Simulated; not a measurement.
# Lattice vibrations of Bi₂Pd along high-symmetry lines

Urvantsevite (Bi₂Pd) in the tetragonal space group I4/mmm; a = 3.362 Å and c = 12.790 Å. The phonons were computed with PBEsol by density-functional perturbation theory on 6 × 6 × 6 wavevectors (a plane-wave cutoff of 420 eV and 18 × 18 × 18 k-points), at the computed lattice constants. Dots mark the points of the path between which the lines are smooth curves.

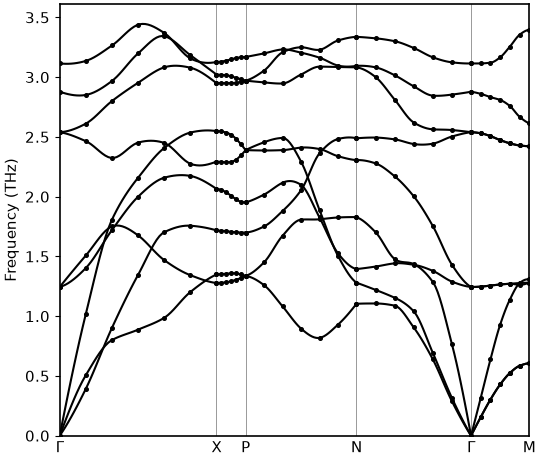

The primitive cell holds three atoms, which makes nine branches: three acoustic ones and six optical ones. On the lines shown the spectrum ends at 3.44 THz, between X and Γ, about 50 % of the way from X. Along Γ–M, for example, the two lowest branches coincide: they are the transverse acoustic pair, which reaches 0.61 THz at M.

| point | frequencies (THz) |
| --- | --- |
| Γ | 0.00 (3×), 1.24 (2×), 2.54 (2×), 2.88, 3.11 |
| X | 1.28, 1.35, 1.72, 2.07, 2.29, 2.55, 2.95, 3.02, 3.13 |
| P | 1.34 (2×), 1.70, 1.95, 2.39 (2×), 2.97 (2×), 3.17 |
| N | 1.10, 1.28, 1.39, 1.83, 2.31, 2.49, 3.08, 3.09, 3.34 |
| M | 0.61 (2×), 1.28 (2×), 1.31, 2.42 (2×), 2.61, 3.40 |

Cost of the run (DFPT phonons and electron-phonon coupling, PBEsol, Bi2Pd, 3 atoms, k-mesh 18×18×18, cutoff 420 eV, q-mesh 6×6×6, dense mesh 24×24×24): 14 min of wall time on 1 × NVIDIA GB200 (shared by up to 2 runs) with 16 threads of Arm Neoverse V2, shared host.
